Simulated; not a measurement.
# Ta2O5: random displacements, part 2 of 2

This session takes Ta2O5 and sets out to see what random moves of the atoms cost.

DFT PBEsol, scalar-relativistic, plane waves, PAW. The steps go on from the part before.

## 6. Point rms move = 0.265 Å

The input, input.yaml:

```yaml
crystal:
  lattice:
    - [3.8393802509, 0.0, -0.027389106]
    - [0.0, 3.8598245973, 0.0]
    - [-1.8645332344, 0.0, 6.5173206369]
  atoms:
    - { symbol: Ta, position: [0.6076157088, 0.0177034923, 0.7835457963] }
    - { symbol: Ta, position: [0.3548534759, -0.0348853977, 0.1953078749] }
    - { symbol: O, position: [0.6731533213, 0.5761536216, 0.8221989129] }
    - { symbol: O, position: [0.3632481919, 0.4378324251, 0.2270081793] }
    - { symbol: O, position: [0.2556989208, 0.0449925866, 0.8556205017] }
    - { symbol: O, position: [0.821996862, -0.0075685588, 0.1435122599] }
    - { symbol: O, position: [0.4234335193, -0.0342281691, 0.4728064749] }
basis:
  ecutwfc: 420
kpoints:
  mp_grid: { grid: [8, 8, 4] }
hamiltonian:
  xc: pbesol
scf:
  occupations: { method: gaussian, width: 0.05 }
output:
  forces: true
  stress: true
  eigenvalues: true
```

Launch:

```console
$ dft run input.yaml --threads 2 --pin off --max-ram 5120MiB --backend cpu --events-out ev --progress --plain --runs-dir out
```

What it wrote:

```text
Warning: RAYON_NUM_THREADS=2 ignored (pool sized by the plan → 2); use --threads N
Engine: dft, aarch64-unknown-linux-gnu
Pseudopotentials: kind: paw
Pseudopotential: Ta, paw, valence charge 13, recommended cutoff 420 eV (normal), Ta.paw
Pseudopotential: O, paw, valence charge 6, recommended cutoff 420 eV (normal), O.paw
Functional definition: PBEsol
  exchange = pbesol_x
  correlation = pbesol_c
Crystal: 7 atoms, lattice volume = 96.385 Å³
Basis set: ecut = 420 eV, 1903 PW (Γ), exchange–correlation on 54×54×96 points (8 copies of the dense FFT grid, shifted against one another)
Bands: 35, of which v1, the nominal top of the filled ones, is band 28 counted from 1 (27 counted from 0)
Symmetry: 1 space group operations
Space group: P1 (ITA 1), of the structure as read, at distance tolerance 4.6e-5 Å
k-points: 132 of 256 (time reversal used)
Non-local potential: Ta, projectors of the file, l = 0: 3, l = 1: 2, l = 2: 2, l = 3: 1
Non-local potential: O, projectors of the file, l = 0: 2, l = 1: 2, l = 2: 1
PAW form: soft (Blöchl's): semilocal exchange-correlation on the pseudo side does not see the compensation charge
PAW frozen core: Ta, regenerated for the run's functional, and the local potential with it (the file was generated under x = pbe(κ = 0.804, μ = 0.2195149727645171), c = pbe(β = 0.06672455060314922))
PAW frozen core: O, regenerated for the run's functional, and the local potential with it (the file was generated under x = pbe(κ = 0.804, μ = 0.2195149727645171), c = pbe(β = 0.06672455060314922))
PAW one-centre angular grid: Ta, 590 points (default); XC on 64 Gauss nodes
PAW one-centre angular grid: O, 110 points (default); XC on 64 Gauss nodes
Initial density: superposition of atomic densities (neutral atoms: chi_scale 0, normalization atom), corrected by the library's trained network
Initial wavefunctions: pseudopotential atomic-orbital guess
Functional: x = pbesol(κ = 0.804, μ = 0.12345679012345678), c = pbesol(β = 0.046)
SCF iter   1: F=—  HF=-22420.871942 eV  |F-HF|=—  |Δ(HF+E_count)|=         —  Δρ=1.64e-2  dr2=2.41e-1  ethr=1.77e-3  ⟨swp⟩=6.4  Hψ=19615  notcnv=0
preconditioner: auto → Resta (q_TF=auto, 2.492 Å⁻¹)  ε∞=5.2  [insulator: Δε(μ)=2.252 eV  Ē_g=11.649 eV  σ=0.050 eV  W_gap=1.00  n_scr=26 (ndim 8)  ℏωp=23.9 eV  f_vac=0.158  D(μ)=0.00/eV (n_scr^D=0)  ε∞_Penn≈5.2]
SCF iter   2: F=—  HF=-22420.823659 eV  |F-HF|=—  |Δ(HF+E_count)|=   4.83e-2  Δρ=5.19e-3  dr2=1.88e-2  ethr=4.30e-4  ⟨swp⟩=2.0  Hψ=8140  notcnv=0  defer=220
SCF iter   3: F=—  HF=-22420.820586 eV  |F-HF|=—  |Δ(HF+E_count)|=   3.07e-3  Δρ=2.08e-3  dr2=4.21e-3  ethr=3.35e-5  ⟨swp⟩=2.0  Hψ=7281  notcnv=0  defer=88
automatic band count: iteration 3 solves 34 bands in place of 35: the levels show a gap, and the empty bands left out lie too high to hold charge; the band table lists the bands solved (type scf.n_extra_bands for more)
SCF iter   4: F=—  HF=-22420.820741 eV  |F-HF|=—  |Δ(HF+E_count)|=   1.54e-4  Δρ=1.07e-3  dr2=1.09e-3  ethr=7.53e-6  ⟨swp⟩=2.0  Hψ=6513  notcnv=0  defer=88
SCF iter   5: F=—  HF=-22420.820609 eV  |F-HF|=—  |Δ(HF+E_count)|=   1.32e-4  Δρ=2.61e-4  dr2=9.69e-5  ethr=1.95e-6  ⟨swp⟩=2.0  Hψ=6704  notcnv=0  defer=88
SCF iter   6: F=—  HF=-22420.820630 eV  |F-HF|=—  |Δ(HF+E_count)|=   2.08e-5  Δρ=1.26e-4  dr2=1.65e-5  ethr=1.73e-7  ⟨swp⟩=2.0  Hψ=7032  notcnv=0  defer=88
SCF iter   7: F=—  HF=-22420.820636 eV  |F-HF|=—  |Δ(HF+E_count)|=   5.93e-6  Δρ=6.23e-5  dr2=3.59e-6  ethr=2.94e-8  ⟨swp⟩=2.0  Hψ=6933  notcnv=0  defer=88
SCF iter   8: F=—  HF=-22420.820638 eV  |F-HF|=—  |Δ(HF+E_count)|=   2.19e-6  Δρ=1.73e-5  dr2=4.48e-7  ethr=6.42e-9  ⟨swp⟩=2.0  Hψ=6919  notcnv=0  defer=88
SCF iter   9: F=—  HF=-22420.820639 eV  |F-HF|=—  |Δ(HF+E_count)|=   9.90e-7  Δρ=9.49e-6  dr2=1.01e-7  ethr=1.79e-10  ⟨swp⟩=7.7  Hψ=19777  notcnv=0
SCF iter  10: F=-22420.820639 eV  HF=-22420.820639 eV  |F-HF|=6.29e-10  |Δ(HF+E_count)|=   1.24e-7  Δρ=7.88e-6  dr2=5.43e-8  ethr=1.79e-10  ⟨swp⟩=5.3  Hψ=16854  notcnv=0
SCF 1 converged in 10 iterations: F = -22420.820639 eV  dr2 = 5.43e-8
SCF converged after 10 iterations
Free energy (F): -22420.820639 eV
Harris-Foulkes:  -22420.820639 eV  (|F-HF|=6.29e-10)
Internal energy: -22420.820639 eV  (E = F + TS)
E sigma→0 (E₀):  -22420.820639 eV
Fermi energy:    8.718411 eV
--- Per-component energies (eV) ---
  E_band       = -548.080485
  E_kinetic    = 1611.893273
  E_local      = -4527.577242  (includes V_loc(G=0)·N_el)
  E_nonlocal   = 283.731967
  E_hartree    = 1685.533719
  E_xc         = -796.068287
  E_vxc        = -871.821223  (∫ρ·V_xc dr)
  E_paw        = -17312.450413  (= ΣΔE_a)
  E_vpaw       = -415.385065  (= ΣTr[D̂ρ^β])
  E_aug_tail   = 0.012823  (compensation charges beyond the density's cutoff)
  E_ewald      = -3366.500212
  E_core_change = 0.603732  (= ΣΔE_core)
  E_smearing   = -0.000000  (= −TS)
  E_closure    = 0.000000  (closes the sum)
  Σ components = -22420.820639   (vs F -22420.820639, Δ=0.00e0)
--- Forces (eV/Å), atoms counted from 1 ---
  atom   1  Ta    14.76052109     2.72902547    -6.76444830
  atom   2  Ta    -0.71345493    -0.90623899     1.74865392
  atom   3  O      1.32484901    -5.25330461     0.14325354
  atom   4  O      0.24441043     2.46640598    -1.45378728
  atom   5  O    -16.85835575     1.20934211     4.19030460
  atom   6  O      0.88034962    -0.38832700    -1.77648075
  atom   7  O      0.36170449     0.14329181     3.91240756
  max |Σ_I F_I| component: 1.95e-4 eV/Å
--- Stress (GPa, compression-positive) ---
       45.189482      -4.720345     -10.319584
       -4.720345      11.970451      -2.042545
      -10.319584      -2.042545       4.856271
  P = ⅓ Tr σ = 20.6721 GPa (206.721 kbar)
--- Band table (eV; the first three rows and the last of 132) ---
  k-point 0: bands = ["-60.3643", "-60.0702", "-28.3365", "-27.1481", "-27.0142", "-26.7971", "-26.7045", "-26.6065", "-11.5528", "-10.6076", "-10.0650", "-9.4875", "-9.2208", "0.8409", "2.0987", "2.3598", "2.7452", "3.8172", "4.1777", "4.4479", "4.5730", "5.0072", "5.2127", "5.2915", "5.7046", "6.3538", "6.6730", "6.8690", "9.9836", "10.4218", "11.1519", "11.5296", "11.7813", "12.5774"]
  k-point 1: bands = ["-60.3643", "-60.0702", "-28.3355", "-27.1431", "-26.9977", "-26.8214", "-26.7045", "-26.6067", "-11.5160", "-10.5947", "-10.0737", "-9.5324", "-9.2164", "0.6724", "1.9768", "2.4073", "3.0503", "3.8037", "4.2286", "4.4566", "4.5609", "4.9841", "5.2038", "5.3291", "5.7208", "6.2931", "6.6571", "6.8405", "9.9954", "10.4491", "11.1733", "11.5410", "11.9972", "12.6321"]
  k-point 2: bands = ["-60.3643", "-60.0702", "-28.3344", "-27.1385", "-26.9731", "-26.8532", "-26.7045", "-26.6068", "-11.4782", "-10.5787", "-10.0853", "-9.5773", "-9.2131", "0.5356", "1.8851", "2.4303", "3.3422", "3.7817", "4.2320", "4.4714", "4.6025", "4.9282", "5.2756", "5.3315", "5.6822", "6.2514", "6.6423", "6.8107", "10.0068", "10.4747", "11.1898", "11.6077", "12.1697", "12.5426"]
  k-point 131: bands = ["-60.3624", "-60.0687", "-28.4321", "-27.2383", "-26.9484", "-26.9319", "-26.7736", "-26.7219", "-10.5246", "-9.4256", "-9.2236", "-8.8292", "-7.9965", "0.4053", "0.7334", "0.8209", "1.5430", "1.7493", "2.0257", "2.3329", "3.0910", "3.2603", "3.8000", "4.5511", "5.4726", "6.0934", "7.0758", "7.3407", "11.1430", "12.0786", "12.5622", "13.0645", "13.3858", "13.9164"]
```

It took 24 s on 2 threads of Arm Neoverse V2, shared host; peak memory 0.55 GiB.

## 7. At rms move = 0.184 Å

The input, input.yaml:

```yaml
crystal:
  lattice:
    - [3.7666437964, -0.0002014761, -0.0331806402]
    - [6.85805e-05, 3.9122256639, 0.0380066856]
    - [-1.8377916686, 0.064141227, 6.6924555392]
  atoms:
    - { symbol: Ta, position: [0.6666654961, -0.0179927537, 0.7682374836] }
    - { symbol: Ta, position: [0.3197875947, 0.0328862123, 0.2156700458] }
    - { symbol: O, position: [0.6301990204, 0.5262312205, 0.8132220817] }
    - { symbol: O, position: [0.372067104, 0.4992352723, 0.1949875834] }
    - { symbol: O, position: [0.215174582, 0.0024613294, 0.905313453] }
    - { symbol: O, position: [0.8167216855, -0.0396176998, 0.1304008294] }
    - { symbol: O, position: [0.4793845174, -0.003203581, 0.4721685231] }
basis:
  ecutwfc: 420
kpoints:
  mp_grid: { grid: [8, 8, 4] }
hamiltonian:
  xc: pbesol
scf:
  occupations: { method: gaussian, width: 0.05 }
output:
  forces: true
  stress: true
  eigenvalues: true
```

Launch:

```console
$ dft run input.yaml --threads 2 --pin off --max-ram 5120MiB --backend cpu --events-out ev --progress --plain --runs-dir out
```

What it wrote:

```text
[... 36 lines left out ...]
SCF 1 converged in 10 iterations: F = -22422.359845 eV  dr2 = 7.71e-8
SCF converged after 10 iterations
Free energy (F): -22422.359845 eV
Harris-Foulkes:  -22422.359845 eV  (|F-HF|=1.80e-8)
Internal energy: -22422.359845 eV  (E = F + TS)
E sigma→0 (E₀):  -22422.359845 eV
Fermi energy:    8.219278 eV
--- Per-component energies (eV) ---
  E_band       = -549.374816
  E_kinetic    = 1598.114124
  E_local      = -4463.827415  (includes V_loc(G=0)·N_el)
  E_nonlocal   = 277.927416
  E_hartree    = 1658.759426
  E_xc         = -793.445922
  E_vxc        = -868.519680  (∫ρ·V_xc dr)
  E_paw        = -17308.314180  (= ΣΔE_a)
  E_vpaw       = -410.595860  (= ΣTr[D̂ρ^β])
  E_aug_tail   = 0.012687  (compensation charges beyond the density's cutoff)
  E_ewald      = -3392.189713
  E_core_change = 0.603732  (= ΣΔE_core)
  E_smearing   = -0.000000  (= −TS)
  E_closure    = 0.000000  (closes the sum)
  Σ components = -22422.359845   (vs F -22422.359845, Δ=0.00e0)
--- Forces (eV/Å), atoms counted from 1 ---
  atom   1  Ta    -0.61972468     0.30498861     3.70095618
  atom   2  Ta     1.62733696     0.05625983    -7.82452552
  atom   3  O      0.64425317    -1.09340736    -1.54899605
  atom   4  O     -0.42337501     0.21010411     0.56302278
  atom   5  O     -0.64132845     0.25092070    -4.91874182
  atom   6  O     -1.30877585     0.79002867    -0.09026819
  atom   7  O      0.72150382    -0.51890900    10.11839078
  max |Σ_I F_I| component: 1.62e-4 eV/Å
--- Stress (GPa, compression-positive) ---
       -3.040065       0.213969       2.245278
        0.213969      -5.486780      -1.804555
        2.245278      -1.804555      14.832020
  P = ⅓ Tr σ = 2.1017 GPa (21.017 kbar)
--- Band table (eV; the first three rows and the last of 132) ---
  k-point 0: bands = ["-61.6558", "-59.5737", "-28.2084", "-28.1319", "-28.1015", "-26.8897", "-26.2524", "-26.0995", "-11.5290", "-10.4931", "-10.0757", "-9.6904", "-8.8356", "1.0125", "1.8924", "2.1977", "2.8226", "2.9258", "3.6974", "4.1998", "4.8285", "4.9003", "5.2030", "5.4292", "5.9015", "6.3051", "6.5026", "6.8258", "9.3419", "10.1642", "10.4949", "11.5066", "12.0748", "12.4732"]
  k-point 1: bands = ["-61.6558", "-59.5737", "-28.2055", "-28.1303", "-28.1013", "-26.8966", "-26.2523", "-26.0995", "-11.3835", "-10.5857", "-10.1455", "-9.6922", "-8.8337", "0.7558", "1.6825", "2.5993", "2.9975", "3.2739", "3.5459", "4.1440", "4.8098", "4.9207", "5.1748", "5.3534", "5.9016", "6.2737", "6.4592", "6.8074", "9.3731", "10.1309", "10.7118", "11.3404", "12.0697", "12.4913"]
  k-point 2: bands = ["-61.6558", "-59.5737", "-28.2027", "-28.1285", "-28.1010", "-26.9035", "-26.2522", "-26.0995", "-11.1430", "-10.7914", "-10.1975", "-9.6935", "-8.8321", "0.5860", "1.5370", "2.9841", "3.0913", "3.3796", "3.6706", "4.0571", "4.7746", "4.9275", "5.1380", "5.2789", "5.9021", "6.2401", "6.4200", "6.7913", "9.3965", "10.0773", "10.8205", "11.1606", "12.0882", "12.6419"]
  k-point 131: bands = ["-61.6540", "-59.5717", "-28.2526", "-28.1876", "-28.1569", "-26.8818", "-26.3803", "-26.1964", "-11.0553", "-9.9555", "-9.4232", "-8.9569", "-7.7243", "1.1090", "1.2088", "1.7585", "2.0847", "2.3312", "2.5170", "2.6220", "2.9968", "3.3872", "4.2588", "4.3751", "5.3924", "5.9445", "6.9502", "7.6677", "8.8702", "10.9142", "11.4082", "11.9182", "12.5762", "13.5577"]
```

Run time: 22 s. Hardware: 2 threads of Arm Neoverse V2, shared host; peak memory 0.56 GiB.

## 8. All points together

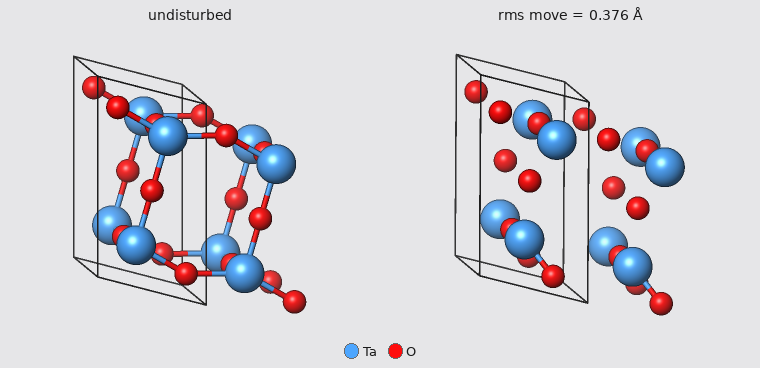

The undisturbed cell and the costliest point of the scan, at one scale, with neighbouring cells.

The scan, with free energies counted from the undisturbed cell:

```tsv
rms move (Å)	ΔE (meV/atom)	largest force (eV/Å)	shortest distance (Å)	pressure (GPa)	gap on the mesh (eV)
0.000	0.0	0.00	1.90	0.0	2.16
0.184	315.0	10.16	1.72	2.1	1.10
0.219	510.2	16.35	1.58	25.2	1.64
0.265	534.9	17.41	1.56	20.7	2.53
0.376	3837.7	113.35	1.21	115.8	1.55
```

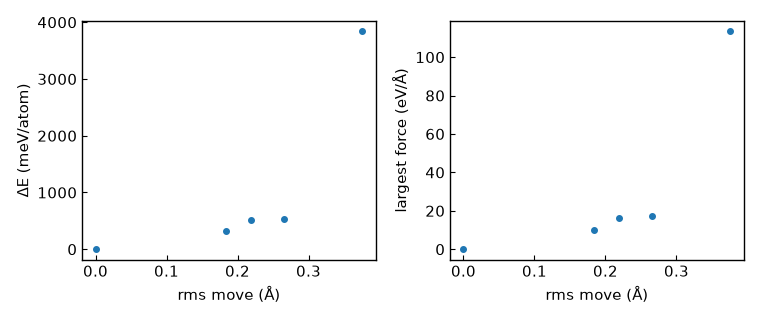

ΔE and largest force along the scan.

## 9. Summary of results

This closing draws on all 2 parts.

| quantity | value |
| --- | --- |
| costliest cell | 3837.7 meV/atom at an rms move of 0.376 Å |

What this shows: The cost runs from 315.0 to 3837.7 meV/atom. Energy over the square of the rms move lies between 7.6 and 27.2 eV/Å² per atom; a harmonic solid under isotropic random moves would keep it roughly constant, while strain and close contacts change it. The gap on the mesh stays between 1.10 and 2.53 eV. Spin-orbit coupling is left out, which matters for the bands of Ta. Where forces pass 15 eV/Å atoms stand far too close, the PAW spheres overlap strongly and those numbers are rough.
